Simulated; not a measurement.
# Li interstitial in LiTaO₃: how the atoms around it move

A Li interstitial in LiTaO₃, a crystal with space group R3c: neutral, in a supercell of 81 atoms whose total spin moment was set to 1 μB. The atoms were relaxed with PBEsol.

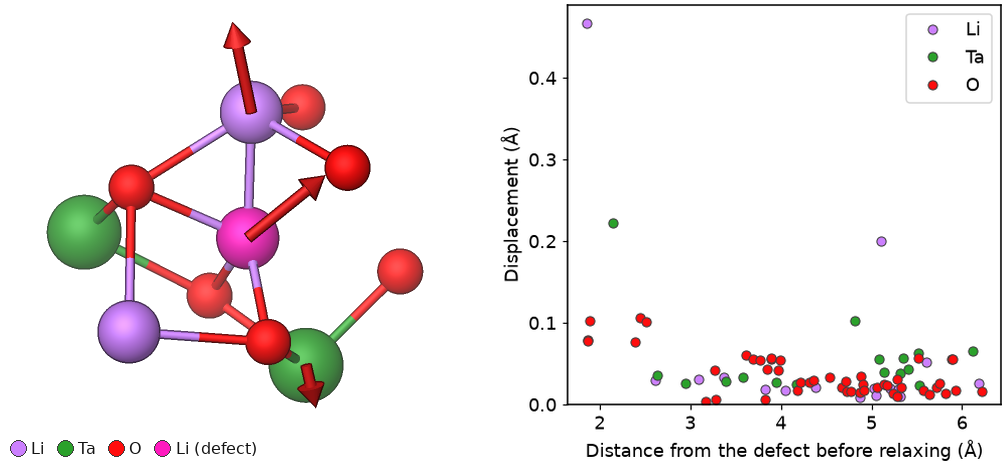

Left: the surroundings of the defect before relaxing, with arrows 3 times as long as the displacements. Right: how far each other atom moves.

The nearest neighbours of the Li atom are one Li and three O. Their distance from it grows from 1.87 to 2.06 Å on average. Three O from farther out come as near as that, 2.06–2.08 Å away. Li itself leaves the site's centre by 0.48 Å. The largest displacement of another atom is 0.47 Å; beyond 5.1 Å, half the shortest distance between a defect and its periodic image, no atom moves by more than 0.07 Å.

The run (relaxation of atoms, PBEsol, spin-polarised, Li17Ta16O48, 81 atoms, k-mesh 1×1×1, cutoff 420 eV) took 6.6 min on 4 threads of Arm Neoverse V1, shared host.
